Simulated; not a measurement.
# Si₂H₄Br radical: one molecule under many settings

How do the results and run time of Si₂H₄Br radical respond when the settings are drawn wide?

Method: the settings change from run to run; program: unnamed code, Gaussian basis.

## (1) The geometry

An earlier PBE0-D4 in a triple-zeta def2 set relaxation fixed the geometry.

SMILES `[SiH3][SiH]Br`, 7 atoms, charge 0, spin multiplicity 2.

Atoms are counted from 1 here; the program's logs count them from 0.

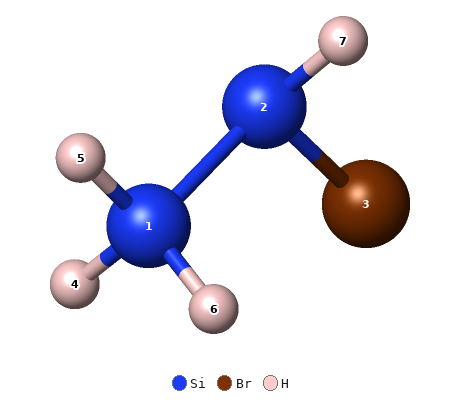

The geometry (silicon blue, bromine brown, hydrogen pink); atoms are numbered from 1 in the order of the file.

## (2) r2SCAN50/x2c-TZVPPall

Set apart from the defaults: restricted open-shell orbitals, D3(BJ) with three-body dispersion.

in.yaml reads:

```yaml
crystal:
  periodic: [false, false, false]
  atoms:
    - {symbol: Si, position_ang: [-0.829287, 0.444084, -0.363252]}
    - {symbol: Si, position_ang: [1.277650, -0.525466, -0.097933]}
    - {symbol: Br, position_ang: [1.129597, -2.307385, 1.230474]}
    - {symbol: H, position_ang: [-1.734626, -0.563442, -0.970876]}
    - {symbol: H, position_ang: [-0.695115, 1.610862, -1.275457]}
    - {symbol: H, position_ang: [-1.392667, 0.895640, 0.937752]}
    - {symbol: H, position_ang: [2.305548, 0.377706, 0.493492]}
basis:
  gaussian: {orbitals: x2c-TZVPPall}
magnetization: {spin_polarized: false, initial_magnetization: 1}
hamiltonian: {xc: {name: r2SCAN50}, dispersion: d3bjatm}
output: {forces: true}
```

Launch:

```bash
> dft run in.yaml --threads 4 --pin off --events-out ev --progress --plain --max-ram 10444MiB
```

The log of the run, shortened:

```text
Functional definition: r2SCAN50
  name "r2SCAN50"
  cite "Bursch, Neugebauer, Ehlert & Grimme, J. Chem. Phys. 156, 134105 (2022) doi:10.1063/5.0086040"
  cite "Furness, Kaplan, Ning, Perdew & Sun, J. Phys. Chem. Lett. 11, 8208 (2020) doi:10.1021/acs.jpclett.0c02405"
  cite "Furness, Kaplan, Ning, Perdew & Sun, J. Phys. Chem. Lett. 11, 9248 (2020) doi:10.1021/acs.jpclett.0c03077"
  parent r2scan
[...]
1327 factors; their error is unknown
[...]
mean field -86770.54390605 eV, -3188.7586733604 hartree, gradient 4.7e-5 eV, S^2 0.750000; 0 other end points of the search recorded, 0 dependent functions left out
[...]
reference -86770.54391435 eV, -3188.7586736653 hartree; 34, 33 occupied and 154, 155 virtual orbitals, 1327 factors
Total energy: -86770.61580773 eV, -3188.7613156981 hartree
Relativity: scalar
Atom 0 at    -0.829287     0.444084    -0.363252 Å, force    -0.138369     0.064155    -0.009567 eV/Å
Atom 1 at     1.277650    -0.525466    -0.097933 Å, force     0.074307    -0.013951     0.240643 eV/Å
Atom 2 at     1.129597    -2.307385     1.230474 Å, force     0.010480     0.206426    -0.151973 eV/Å
Atom 3 at    -1.734626    -0.563442    -0.970876 Å, force     0.152987     0.162047     0.095832 eV/Å
Atom 4 at    -0.695115     1.610862    -1.275457 Å, force    -0.022732    -0.188880     0.146172 eV/Å
Atom 5 at    -1.392667     0.895640     0.937752 Å, force     0.105205    -0.079902    -0.218941 eV/Å
Atom 6 at     2.305548     0.377706     0.493492 Å, force    -0.181877    -0.149895    -0.102166 eV/Å
Dipole moment:    -0.048279     0.242707    -0.155296 e Å
```

Wall time 4 s (4 threads of Intel Xeon Platinum 8559C, shared host); peak memory 0.73 GiB.

Largest force 0.257 eV/Å, dipole 1.40 D.

## (3) r2SCAN0/def2-TZVPP

in.yaml, as its differences from that of step 2:

```diff
@@ -11,5 +11,5 @@
 basis:
-  gaussian: {orbitals: x2c-TZVPPall}
-magnetization: {spin_polarized: false, initial_magnetization: 1}
-hamiltonian: {xc: {name: r2SCAN50}, dispersion: d3bjatm}
+  gaussian: {orbitals: def2-TZVPP}
+magnetization: {spin_polarized: true, initial_magnetization: 1}
+hamiltonian: {xc: {name: r2SCAN0}}
 output: {forces: true}
```

Same command.

The log of the run, shortened:

```text
Functional definition: r2SCAN0
  name "r2SCAN0"
  cite "Bursch, Neugebauer, Ehlert & Grimme, J. Chem. Phys. 156, 134105 (2022) doi:10.1063/5.0086040"
  cite "Furness, Kaplan, Ning, Perdew & Sun, J. Phys. Chem. Lett. 11, 8208 (2020) doi:10.1021/acs.jpclett.0c02405"
  cite "Furness, Kaplan, Ning, Perdew & Sun, J. Phys. Chem. Lett. 11, 9248 (2020) doi:10.1021/acs.jpclett.0c03077"
  parent r2scan
[...]
1231 factors; their error is unknown
[...]
mean field -85865.05990548 eV, -3155.4827500985 hartree, gradient 5.6e-5 eV, S^2 0.756532; 0 other end points of the search recorded, 0 dependent functions left out
[...]
reference -85865.05991751 eV, -3155.4827505407 hartree; 34, 33 occupied and 154, 155 virtual orbitals, 1231 factors
Total energy: -85865.05991751 eV, -3155.4827505407 hartree
Atom 0 at    -0.829287     0.444084    -0.363252 Å, force    -0.056728     0.033901    -0.019972 eV/Å
Atom 1 at     1.277650    -0.525466    -0.097933 Å, force     0.031280     0.039498     0.114668 eV/Å
Atom 2 at     1.129597    -2.307385     1.230474 Å, force     0.008287     0.053724    -0.047886 eV/Å
Atom 3 at    -1.734626    -0.563442    -0.970876 Å, force     0.077362     0.090373     0.052596 eV/Å
Atom 4 at    -0.695115     1.610862    -1.275457 Å, force    -0.018690    -0.099550     0.080000 eV/Å
Atom 5 at    -1.392667     0.895640     0.937752 Å, force     0.049667    -0.041116    -0.116150 eV/Å
Atom 6 at     2.305548     0.377706     0.493492 Å, force    -0.091177    -0.076829    -0.063256 eV/Å
Dipole moment:    -0.048186     0.231204    -0.145713 e Å
```

Wall time 3.9 s (4 threads of Intel Xeon Platinum 8559C, shared host); peak memory 0.7 GiB.

Largest force 0.135 eV/Å, dipole 1.33 D, ⟨S²⟩ 0.757.

## (4) BHLYP/6-31G

Options: D3(BJ) with three-body dispersion.

in.yaml, as its differences from that of step 3:

```diff
@@ -11,5 +11,5 @@
 basis:
-  gaussian: {orbitals: def2-TZVPP}
+  gaussian: {orbitals: 6-31G}
 magnetization: {spin_polarized: true, initial_magnetization: 1}
-hamiltonian: {xc: {name: r2SCAN0}}
+hamiltonian: {xc: {name: BHLYP}, dispersion: d3bjatm}
 output: {forces: true}
```

Launched as before.

The log of the run, shortened:

```text
Functional definition: BHLYP
  name "BHLYP"
  cite "Becke, J. Chem. Phys. 98, 1372 (1993) doi:10.1063/1.464304"
  cite "Becke, Phys. Rev. A 38, 3098 (1988) doi:10.1103/PhysRevA.38.3098"
  cite "Lee, Yang & Parr, Phys. Rev. B 37, 785 (1988) doi:10.1103/PhysRevB.37.785"
[...]
671 factors; integrals over basis functions are off by at most 4.2e-4 eV
[...]
mean field -85853.31846724 eV, -3155.0512602017 hartree, gradient 2.3e-5 eV, S^2 0.752001; 0 other end points of the search recorded, 0 dependent functions left out
[...]
reference -85853.31863708 eV, -3155.0512664433 hartree; 34, 33 occupied and 29, 30 virtual orbitals, 671 factors
Total energy: -85853.63168770 eV, -3155.0627708412 hartree
Atom 0 at    -0.829287     0.444084    -0.363252 Å, force    -0.151073     0.104041    -0.084925 eV/Å
Atom 1 at     1.277650    -0.525466    -0.097933 Å, force     0.211896     1.088864    -0.873249 eV/Å
Atom 2 at     1.129597    -2.307385     1.230474 Å, force    -0.069458    -1.291035     0.936409 eV/Å
Atom 3 at    -1.734626    -0.563442    -0.970876 Å, force    -0.044719    -0.038892    -0.025025 eV/Å
Atom 4 at    -0.695115     1.610862    -1.275457 Å, force    -0.004620     0.055576    -0.039880 eV/Å
Atom 5 at    -1.392667     0.895640     0.937752 Å, force    -0.004802     0.011944     0.070033 eV/Å
Atom 6 at     2.305548     0.377706     0.493492 Å, force     0.062776     0.069502     0.016637 eV/Å
Dipole moment:    -0.072765     0.414537    -0.247981 e Å
```

Run time: 1 s. Hardware: 4 threads of Intel Xeon Platinum 8559C, shared host.

Largest force 1.596 eV/Å, dipole 2.35 D, ⟨S²⟩ 0.752.

## (5) B97/def2-TZVP

This run has relativity set to none, the search for lower states set to full.

in.yaml, as its differences from that of step 4:

```diff
@@ -11,5 +11,5 @@
 basis:
-  gaussian: {orbitals: 6-31G}
+  gaussian: {orbitals: def2-TZVP}
 magnetization: {spin_polarized: true, initial_magnetization: 1}
-hamiltonian: {xc: {name: BHLYP}, dispersion: d3bjatm}
-output: {forces: true}
+hamiltonian: {xc: {name: B97}, pseudopotentials: {relativity: none}}
+scf: {lower_state_search: full}
```

The command is unchanged.

The log of the run, shortened:

```text
Functional definition: B97
  name "B97"
  cite "Becke, J. Chem. Phys. 107, 8554 (1997) doi:10.1063/1.475007"
[...]
      + integral(e_c_pw_opposite_spin*poly(b97_u_opposite, cos0, cos1, cos2))
1111 factors; their error is unknown
[...]
mean field -85861.58629693 eV, -3155.3550973387 hartree, gradient 3.2e-5 eV, S^2 0.752991; 3 other end points of the search recorded, 0 dependent functions left out
reference -85861.58632616 eV, -3155.3550984130 hartree; 34, 33 occupied and 112, 113 virtual orbitals, 1111 factors
Total energy: -85861.58632616 eV, -3155.3550984130 hartree
```

It took 8 s on 4 threads of Intel Xeon Platinum 8559C, shared host; peak memory 0.63 GiB.

⟨S²⟩ 0.753.

## (6) PBE-QIDH/aug-cc-pVTZ

in.yaml, as its differences from that of step 5:

```diff
@@ -11,5 +11,4 @@
 basis:
-  gaussian: {orbitals: def2-TZVP}
+  gaussian: {orbitals: aug-cc-pVTZ}
 magnetization: {spin_polarized: true, initial_magnetization: 1}
-hamiltonian: {xc: {name: B97}, pseudopotentials: {relativity: none}}
-scf: {lower_state_search: full}
+hamiltonian: {xc: {name: PBE-QIDH}}
```

Same command.

The log of the run, shortened:

```text
Functional definition: PBE-QIDH
  name "PBE-QIDH"
  cite "Brémond, Sancho-García, Pérez-Jiménez & Adamo, J. Chem. Phys. 141, 031101 (2014) doi:10.1063/1.4890314"
  cite "Perdew, Burke & Ernzerhof, Phys. Rev. Lett. 77, 3865 (1996) doi:10.1103/PhysRevLett.77.3865"
[...]
1440 factors; integrals over basis functions are off by at most 1.1e-3 eV
[...]
mean field -85835.48105528 eV, -3154.3957474026 hartree, gradient 6.7e-6 eV, S^2 0.756880; 0 other end points of the search recorded, 0 dependent functions left out
19 core orbitals not correlated: weight in the atoms' cores, before any rotation towards them, 1.000 or more for the frozen orbitals, at most 0.000 for the correlated occupied ones
reference -85835.48107431 eV, -3154.3957481020 hartree; 15, 14 occupied and 217, 218 virtual orbitals, 1440 factors
second order -14.37361087 eV of doubles, -0.00000000 eV of singles
Total energy: -85840.27227793 eV, -3154.5718215875 hartree
```

Wall time 8 s (4 threads of Intel Xeon Platinum 8559C, shared host); peak memory 0.99 GiB.

⟨S²⟩ 0.757.

## (7) PBEsol/def2-TZVPD

Options: finite nuclei.

in.yaml, as its differences from that of step 6:

```diff
@@ -11,4 +11,4 @@
 basis:
-  gaussian: {orbitals: aug-cc-pVTZ}
+  gaussian: {orbitals: def2-TZVPD, nuclear_model: gaussian}
 magnetization: {spin_polarized: true, initial_magnetization: 1}
-hamiltonian: {xc: {name: PBE-QIDH}}
+hamiltonian: {xc: {name: PBEsol}}
```

The command is unchanged.

The log of the run:

```text
Functional definition: PBEsol
  name "PBEsol"
  cite "Perdew et al., Phys. Rev. Lett. 100, 136406 (2008) doi:10.1103/PhysRevLett.100.136406"
  cite "Perdew, Burke & Ernzerhof, Phys. Rev. Lett. 77, 3865 (1996) doi:10.1103/PhysRevLett.77.3865"
  parent pbesol
  exchange = pbesol_x
  correlation = pbesol_c
1174 factors; their error is unknown
mean field evaluation 1: about -85771.3132 eV, gradient 1.5e1 eV
mean field evaluation 2: about -85771.3289 eV, gradient 1.5e1 eV
mean field evaluation 4: about -85772.8141 eV, gradient 1.4e0 eV
mean field evaluation 8: about -85772.8248 eV, gradient 2.8e-2 eV
mean field evaluation 16: about -85772.8117 eV, gradient 4.8e-5 eV
mean field -85772.81165884 eV, -3152.0926895624 hartree, gradient 4.8e-5 eV, S^2 0.752724; 0 other end points of the search recorded, 0 dependent functions left out
reference -85772.81171746 eV, -3152.0926917169 hartree; 34, 33 occupied and 145, 146 virtual orbitals, 1174 factors
Total energy: -85772.81171746 eV, -3152.0926917169 hartree
```

Run time: 1.6 s. Hardware: 4 threads of Intel Xeon Platinum 8559C, shared host.

⟨S²⟩ 0.753.

## (8) SPW92/def2-mTZVP

Options: charge +1, multiplicity 1.

in.yaml, as its differences from that of step 7:

```diff
@@ -11,4 +11,5 @@
 basis:
-  gaussian: {orbitals: def2-TZVPD, nuclear_model: gaussian}
-magnetization: {spin_polarized: true, initial_magnetization: 1}
-hamiltonian: {xc: {name: PBEsol}}
+  gaussian: {orbitals: def2-mTZVP}
+total_charge: 1
+hamiltonian: {xc: {name: SPW92}}
+output: {forces: true}
```

Same command.

The log of the run, shortened:

```text
Functional definition: SPW92
  name "SPW92"
  cite "Dirac, Proc. Camb. Phil. Soc. 26, 376 (1930) doi:10.1017/S0305004100016108"
  cite "Slater, Phys. Rev. 81, 385 (1951) doi:10.1103/PhysRev.81.385"
  cite "Perdew & Wang, Phys. Rev. B 45, 13244 (1992) doi:10.1103/PhysRevB.45.13244"
[...]
970 factors; their error is unknown
[...]
mean field -85697.38858834 eV, -3149.3209428450 hartree, gradient 2.4e-5 eV, S^2 0.000000; 0 other end points of the search recorded, 0 dependent functions left out
[...]
reference -85697.38863001 eV, -3149.3209443766 hartree; 33, 33 occupied and 59, 59 virtual orbitals, 970 factors
Total energy: -85697.38863001 eV, -3149.3209443766 hartree
Atom 0 at    -0.829287     0.444084    -0.363252 Å, force    -0.829721     0.107818    -1.237273 eV/Å
Atom 1 at     1.277650    -0.525466    -0.097933 Å, force    -0.843635    -0.448005     2.300831 eV/Å
Atom 2 at     1.129597    -2.307385     1.230474 Å, force     0.313643     0.800325    -1.062146 eV/Å
Atom 3 at    -1.734626    -0.563442    -0.970876 Å, force     0.033212    -0.194149    -0.019876 eV/Å
Atom 4 at    -0.695115     1.610862    -1.275457 Å, force     0.236380     0.048274    -0.058324 eV/Å
Atom 5 at    -1.392667     0.895640     0.937752 Å, force     0.432311    -0.142757     0.500711 eV/Å
Atom 6 at     2.305548     0.377706     0.493492 Å, force     0.657810    -0.171506    -0.423923 eV/Å
Dipole moment:     0.034741     0.704245    -0.513601 e Å
```

Run time: 0.35 s. Hardware: 4 threads of Intel Xeon Platinum 8559C, shared host.

Largest force 2.491 eV/Å.

## (9) PBE0-DH/def2-TZVP

in.yaml, as its differences from that of step 8:

```diff
@@ -11,5 +11,4 @@
 basis:
-  gaussian: {orbitals: def2-mTZVP}
-total_charge: 1
-hamiltonian: {xc: {name: SPW92}}
-output: {forces: true}
+  gaussian: {orbitals: def2-TZVP}
+magnetization: {spin_polarized: true, initial_magnetization: 1}
+hamiltonian: {xc: {name: PBE0-DH}}
```

Launched as before.

The log of the run, shortened:

```text
Functional definition: PBE0-DH
  name "PBE0-DH"
  cite "Brémond & Adamo, J. Chem. Phys. 135, 024106 (2011) doi:10.1063/1.3604569"
  cite "Perdew, Burke & Ernzerhof, Phys. Rev. Lett. 77, 3865 (1996) doi:10.1103/PhysRevLett.77.3865"
[...]
968 factors; integrals over basis functions are off by at most 8.6e-4 eV
[...]
mean field -85846.82573905 eV, -3154.8126568417 hartree, gradient 4.2e-6 eV, S^2 0.755530; 0 other end points of the search recorded, 0 dependent functions left out
19 core orbitals not correlated: weight in the atoms' cores, before any rotation towards them, 1.000 or more for the frozen orbitals, at most 0.000 for the correlated occupied ones
reference -85846.82576085 eV, -3154.8126576426 hartree; 15, 14 occupied and 112, 113 virtual orbitals, 968 factors
second order -16.40694147 eV of doubles, -0.00000000 eV of singles
Total energy: -85848.87662853 eV, -3154.8880256399 hartree
```

It took 2.3 s on 4 threads of Intel Xeon Platinum 8559C, shared host.

⟨S²⟩ 0.756.

## (10) rPW86-PBE/cc-pVTZ

This run has coordinates scaled by 1.05, a grid of angular degree 23, a point charge of 1.00 e beside it, D4 dispersion.

in.yaml reads:

```yaml
crystal:
  periodic: [false, false, false]
  atoms:
    - {symbol: Si, position_ang: [-0.870751, 0.466288, -0.381415]}
    - {symbol: Si, position_ang: [1.341533, -0.551739, -0.102830]}
    - {symbol: Br, position_ang: [1.186077, -2.422754, 1.291998]}
    - {symbol: H, position_ang: [-1.821358, -0.591614, -1.019419]}
    - {symbol: H, position_ang: [-0.729871, 1.691405, -1.339230]}
    - {symbol: H, position_ang: [-1.462300, 0.940422, 0.984640]}
    - {symbol: H, position_ang: [2.420825, 0.396591, 0.518167]}
basis:
  gaussian: {orbitals: cc-pVTZ, final_grid: {core_spheres: 8, valence_spheres: 7, degree: 23}, point_charges: [{charge: 1.00, position_ang: [5.232, -0.486, -0.117]}]}
magnetization: {spin_polarized: true, initial_magnetization: 1}
hamiltonian: {xc: {name: rPW86-PBE}, dispersion: d4}
```

Same command.

The log of the run:

```text
Functional definition: rPW86-PBE
  name "rPW86-PBE"
  cite "Murray, Lee & Langreth, J. Chem. Theory Comput. 5, 2754 (2009) doi:10.1021/ct900365q"
  cite "Perdew, Burke & Ernzerhof, Phys. Rev. Lett. 77, 3865 (1996) doi:10.1103/PhysRevLett.77.3865"
  parent pbe
  exchange = rpw86_x
  correlation = pbe_c
1164 factors; their error is unknown
mean field evaluation 1: about -85906.3955 eV, gradient 1.4e1 eV
mean field evaluation 2: about -85906.3041 eV, gradient 1.4e1 eV
mean field evaluation 4: about -85907.8454 eV, gradient 1.5e0 eV
mean field evaluation 8: about -85907.8609 eV, gradient 3.1e-2 eV
mean field evaluation 16: about -85907.8136 eV, gradient 1.3e-4 eV
mean field -85907.81364547 eV, -3157.0539210635 hartree, gradient 3.5e-5 eV, S^2 0.752927; 0 other end points of the search recorded, 0 dependent functions left out
reference -85907.81375747 eV, -3157.0539251793 hartree; 34, 33 occupied and 133, 134 virtual orbitals, 1164 factors
Total energy: -85908.01070740 eV, -3157.0611629559 hartree
```

Wall time 1.1 s (4 threads of Intel Xeon Platinum 8559C, shared host).

⟨S²⟩ 0.753.

## (11) The runs in one table

```tsv
level	charge	multiplicity	geometry	functions	energy (eV)	time
r2SCAN50/x2c-TZVPPall	0	2	relaxed	188	-86770.616	4 s
r2SCAN0/def2-TZVPP	0	2	relaxed	188	-85865.060	3.9 s
BHLYP/6-31G	0	2	relaxed	63	-85853.632	1 s
B97/def2-TZVP	0	2	relaxed	146	-85861.586	8 s
PBE-QIDH/aug-cc-pVTZ	0	2	relaxed	251	-85840.272	8 s
PBEsol/def2-TZVPD	0	2	relaxed	179	-85772.812	1.6 s
SPW92/def2-mTZVP	1	1	relaxed	92	-85697.389	0.35 s
PBE0-DH/def2-TZVP	0	2	relaxed	146	-85848.877	2.3 s
rPW86-PBE/cc-pVTZ	0	2	scaled, point charge	167	-85908.011	1.1 s
```

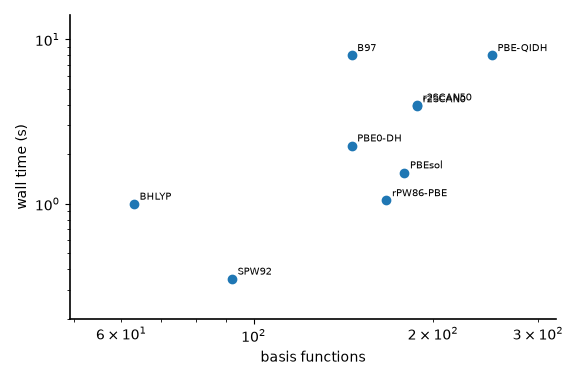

Wall time against the number of basis functions (shared host).

## (12) What came out

| quantity | value |
| --- | --- |
| runs | 9 |
| quickest | SPW92/def2-mTZVP, 0.35 s |
| slowest | B97/def2-TZVP, 8 s |
| spread of total energies, same state and geometry | 997.8 eV |
| dipole, same state and geometry | 1.33 to 2.35 D |

**Reading.** B97/def2-TZVP took 23 times as long as SPW92/def2-mTZVP. The jobs differ in tasks and options as well as level. The totals spread over 998 eV; they can't be compared across methods or bases. Some of these runs are scalar-relativistic and others not, which shifts the totals of all-electron atoms past neon by several eV an atom and more; core potentials, where a basis has them, take the core out of the total altogether. At the PBE0-D4/def2-TZVP geometry and in the same state, the sound runs without point charges leave forces up to 1.60 eV/Å (BHLYP/6-31G). At that geometry and state the dipole changes by 76 % between the lowest and highest value.
